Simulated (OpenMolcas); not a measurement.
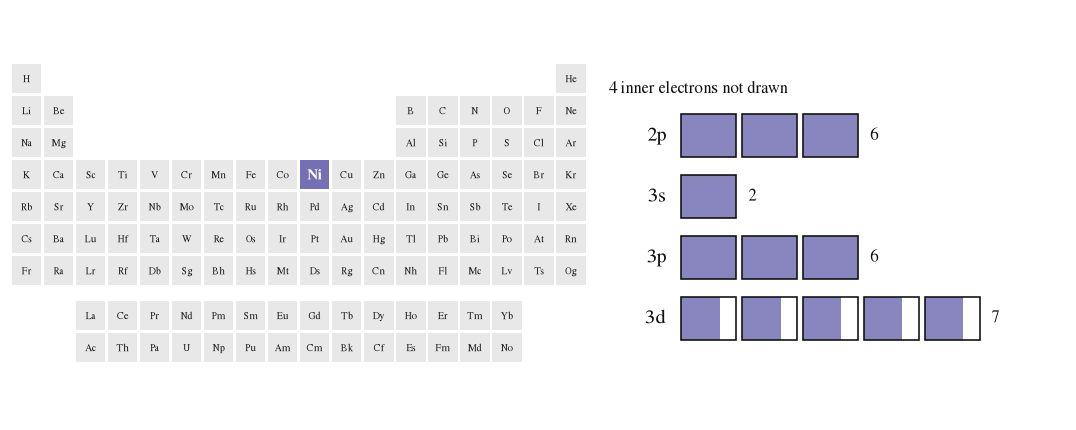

Left, the place of nickel in the periodic table; right, the outer shells of the leading configuration of the lowest level: a box for each of the 2l + 1 orbitals, shaded by the share of the shell that is filled, with the electron count at the right.

## Ni³⁺: multiconfigurational calculation

Ni³⁺, among 6 point charges of −1.5 e at 1.76 Å, trigonal prism (D3h), axial distortion 0.99, whose field is part of the energies. Computed at this level: state-averaged SS-CASPT2, IPEA shift 0.25, imaginary shift 0.1 hartree, closed shells 3s 3p correlated, active space 7 electrons in the shell 3d, basis ANO-RCC-VDZP, DKH2 scalar Hamiltonian, spin-orbit coupling by RASSI with atomic mean-field integrals (OpenMolcas).

### Input
```
&GATEWAY
Coord
1

Ni 0.0 0.0 0.0
Basis=ANO-RCC-VDZP
Group=NoSym
NoMove
AngMom=0.0 0.0 0.0
AMFI
XField
6 Angstrom 0
1.320378 0.000000 1.163701 -1.500000
-0.660189 1.143481 1.163701 -1.500000
-0.660189 -1.143481 1.163701 -1.500000
1.320378 0.000000 -1.163701 -1.500000
-0.660189 1.143481 -1.163701 -1.500000
-0.660189 -1.143481 -1.163701 -1.500000
&SEWARD
&RASSCF
FileOrb=start.orb
Symmetry=1
Spin=4
nActEl=7 0 0
Inactive=9
Ras2=5
CIRoot=10 10 1
SDav=10
CIMx=300
Iter=120 100
PrWF=0.3
OrbListing=Nothing
MaxOrb=0
>>> COPY $Project.JobIph JOB001
&RASSCF
FileOrb=start.orb
Symmetry=1
Spin=2
nActEl=7 0 0
Inactive=9
Ras2=5
CIRoot=40 40 1
SDav=40
CIMx=300
Iter=120 100
PrWF=0.3
OrbListing=Nothing
MaxOrb=0
>>> COPY $Project.JobIph JOB002
&RASSI
NrOfJobIphs=2 10 40
1 2 3 4 5 6 7 8 9 10
1 2 3 4 5 6 7 8 9 10 11 12 13 14 15 16 17 18 19 20 21 22 23 24 25 26 27
28 29 30 31 32 33 34 35 36 37 38 39 40
IphNames
JOB001
JOB002
EJob
SpinOrbit
DIPRint=1.0
SOCoupling=1000.0
Subsets=2
Property=9
'ANGMOM' 1 'ANGMOM' 2 'ANGMOM' 3 'MLTPL  1' 1 'MLTPL  1' 2 'MLTPL  1' 3
'AMFI' 1 'AMFI' 2 'AMFI' 3
SOProperty=3
'ANGMOM' 1 'ANGMOM' 2 'ANGMOM' 3
>>> COPY JOB001 $Project.JobIph
&CASPT2
Multistate=10 1 2 3 4 5 6 7 8 9 10
NoMult
Frozen=5
IPEA=0.25
Imaginary=0.1
MaxIter=60
WThr=0.0 0.3 0.05
PrWF=0.5
NoMix
>>> COPY JOB002 $Project.JobIph
&CASPT2
Multistate=40 1 2 3 4 5 6 7 8 9 10 11 12 13 14 15 16 17 18 19 20 21 22
23 24 25 26 27 28 29 30 31 32 33 34 35 36 37 38 39 40
NoMult
Frozen=5
IPEA=0.25
Imaginary=0.1
MaxIter=60
WThr=0.0 0.3 0.05
PrWF=0.5
NoMix
```

The file start.orb holds starting orbitals from an earlier step. A driver script formed the levels outside the program, from RASSI's spin-orbit matrix and the CASPT2 energies (for multi-state variants, the effective Hamiltonian), averaged over the components of each term or state. The log and the time are those of the CASPT2 step.

Hardware: 1 CPU thread, shared host.

Command:
```bash
OMP_NUM_THREADS=1 MOLCAS_MEM=1689 MOLCAS_PROJECT=a pymolcas a.inp > a.log  # once for each step of the input, in one work folder
```

### Output (extracts)
```
--- CASPT2 ---
Orbital specifications:
      -----------------------

      Symmetry species                           1
                                                 a
      Frozen orbitals                            5
      Inactive orbitals                          4
      Active orbitals                            5
      Secondary orbitals                        20
      Deleted orbitals                           0
      Number of basis functions                 34
Type of calculation                        SS-CASPT2
      Fock operator                              state-specific
      IPEA shift                                 0.25
      Real shift                                 0.00
      Imaginary shift                            0.10
      The input orbitals will be transformed to quasi-canonical
Reference energy:       -1525.0909909943
      E2 (Non-variational):      -0.3706691165
      Shift correction:          -0.0000851560
      E2 (Variational):          -0.3707542726
      Total energy:           -1525.4617452669
      Residual norm:              0.0000008356
      Reference weight:           0.95159
      Contributions to the CASPT2 correlation energy
      Active & Virtual Only:         -0.1483620203
      One Inactive Excited:          -0.1653685652
      Two Inactive Excited:          -0.0569385311
Reference energy:       -1525.0909909938
      E2 (Non-variational):      -0.3702788705
      Shift correction:          -0.0000847365
      E2 (Variational):          -0.3703636070
      Total energy:           -1525.4613546009
      Residual norm:              0.0000008171
      Reference weight:           0.95170
      Contributions to the CASPT2 correlation energy
      Active & Virtual Only:         -0.1482616340
      One Inactive Excited:          -0.1651395126
      Two Inactive Excited:          -0.0568777239
::    CASPT2 Root  1     Total energy:  -1525.46174527
::    CASPT2 Root  2     Total energy:  -1525.46135460
::    CASPT2 Root  3     Total energy:  -1525.45422317
::    CASPT2 Root  4     Total energy:  -1525.45421311
::    CASPT2 Root  5     Total energy:  -1525.44747369
::    CASPT2 Root  6     Total energy:  -1525.44747384
::    CASPT2 Root  7     Total energy:  -1525.44570911
::    CASPT2 Root  8     Total energy:  -1525.37868794
::    CASPT2 Root  9     Total energy:  -1525.35623473
::    CASPT2 Root 10     Total energy:  -1525.35623328
--- CASPT2 ---
Orbital specifications:
      -----------------------

      Symmetry species                           1
                                                 a
      Frozen orbitals                            5
      Inactive orbitals                          4
      Active orbitals                            5
      Secondary orbitals                        20
      Deleted orbitals                           0
      Number of basis functions                 34
Type of calculation                        SS-CASPT2
      Fock operator                              state-specific
      IPEA shift                                 0.25
      Real shift                                 0.00
      Imaginary shift                            0.10
      The input orbitals will be transformed to quasi-canonical
Reference energy:       -1524.9911921563
      E2 (Non-variational):      -0.3806289957
      Shift correction:          -0.0000904974
      E2 (Variational):          -0.3807194931
      Total energy:           -1525.3719116494
      Residual norm:              0.0000003382
      Reference weight:           0.94969
      Contributions to the CASPT2 correlation energy
      Active & Virtual Only:         -0.1525935257
      One Inactive Excited:          -0.1688345372
      Two Inactive Excited:          -0.0592009327
Reference energy:       -1524.9911921562
      E2 (Non-variational):      -0.3806289025
      Shift correction:          -0.0000905013
      E2 (Variational):          -0.3807194038
      Total energy:           -1525.3719115600
      Residual norm:              0.0000003382
      Reference weight:           0.94969
      Contributions to the CASPT2 correlation energy
      Active & Virtual Only:         -0.1525935628
      One Inactive Excited:          -0.1688344380
      Two Inactive Excited:          -0.0592009017
::    CASPT2 Root  1     Total energy:  -1525.37191165
::    CASPT2 Root  2     Total energy:  -1525.37191156
::    CASPT2 Root  3     Total energy:  -1525.37182037
::    CASPT2 Root  4     Total energy:  -1525.36679278
::    CASPT2 Root  5     Total energy:  -1525.36679555
::    CASPT2 Root  6     Total energy:  -1525.36524808
::    CASPT2 Root  7     Total energy:  -1525.36525962
::    CASPT2 Root  8     Total energy:  -1525.36079804
::    CASPT2 Root  9     Total energy:  -1525.36077142
::    CASPT2 Root 10     Total energy:  -1525.34963171
::    CASPT2 Root 11     Total energy:  -1525.34957296
::    CASPT2 Root 12     Total energy:  -1525.34957277
::    CASPT2 Root 13     Total energy:  -1525.34372064
::    CASPT2 Root 14     Total energy:  -1525.34377578
::    CASPT2 Root 15     Total energy:  -1525.34531764
::    CASPT2 Root 16     Total energy:  -1525.34531786
::    CASPT2 Root 17     Total energy:  -1525.32755864
::    CASPT2 Root 18     Total energy:  -1525.32753751
::    CASPT2 Root 19     Total energy:  -1525.34568631
::    CASPT2 Root 20     Total energy:  -1525.32515301
::    CASPT2 Root 21     Total energy:  -1525.32516425
::    CASPT2 Root 22     Total energy:  -1525.31221359
::    CASPT2 Root 23     Total energy:  -1525.31221289
::    CASPT2 Root 24     Total energy:  -1525.30807640
::    CASPT2 Root 25     Total energy:  -1525.30810862
::    CASPT2 Root 26     Total energy:  -1525.32338184
::    CASPT2 Root 27     Total energy:  -1525.32338321
::    CASPT2 Root 28     Total energy:  -1525.31847299
::    CASPT2 Root 29     Total energy:  -1525.25240399
::    CASPT2 Root 30     Total energy:  -1525.25237966
```

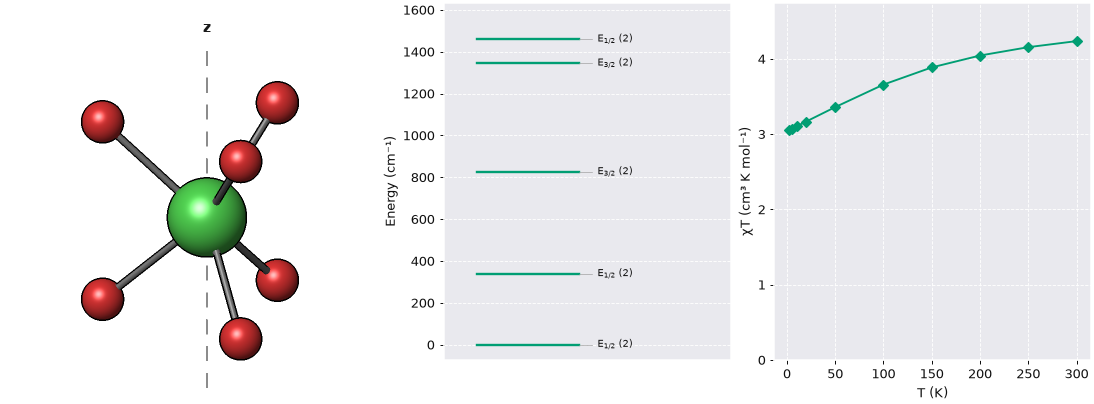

Ni³⁺ (3d⁷) among 6 point charges of −1.5 e at 1.76 Å, arranged as: trigonal prism (D3h), axial distortion 0.99, with its levels and susceptibility. Labels give the representation in O, Td, D4 or D3 as the site allows (double group for half-integer spin) where it could be assigned and, in brackets, the degeneracy; spin-free states, where drawn, share the zero of the spin-orbit levels. Powder susceptibility by Van Vleck's formula. The ground level is E₁/₂, a Kramers doublet, 100 % from states of spin multiplicity 4. Its principal g values are 0.00, 0.00 and 9.86, easy-axis. The next level lies at 338 cm⁻¹ (E₁/₂). χT is 3.05 cm³ K mol⁻¹ at 2 K and 4.24 at 300 K, an effective moment of 5.82 μB.

### Summary

| quantity | value |
| --- | --- |
| outcome | converged |
| energy of the lowest spin-free term | −1525.46155 hartree |
| energy of the lowest spin-orbit level | −1525.46595 hartree |
| CASPT2 correlation energy | −0.3706 hartree |
| largest spread among components of a term | 85.7 cm⁻¹ |
| lowest reference weight | 0.945 |
| wall time | 7.2 s |

### Remarks

The components of ⁴E, which symmetry makes degenerate, are split by 86 cm⁻¹ in CASPT2. This is an artefact; the levels of such states rest on averages and are uncertain by about as much. Caveats: point charges lack covalency, field too small at true ligand charges; small active space favours high spin, ground spin may be wrong.
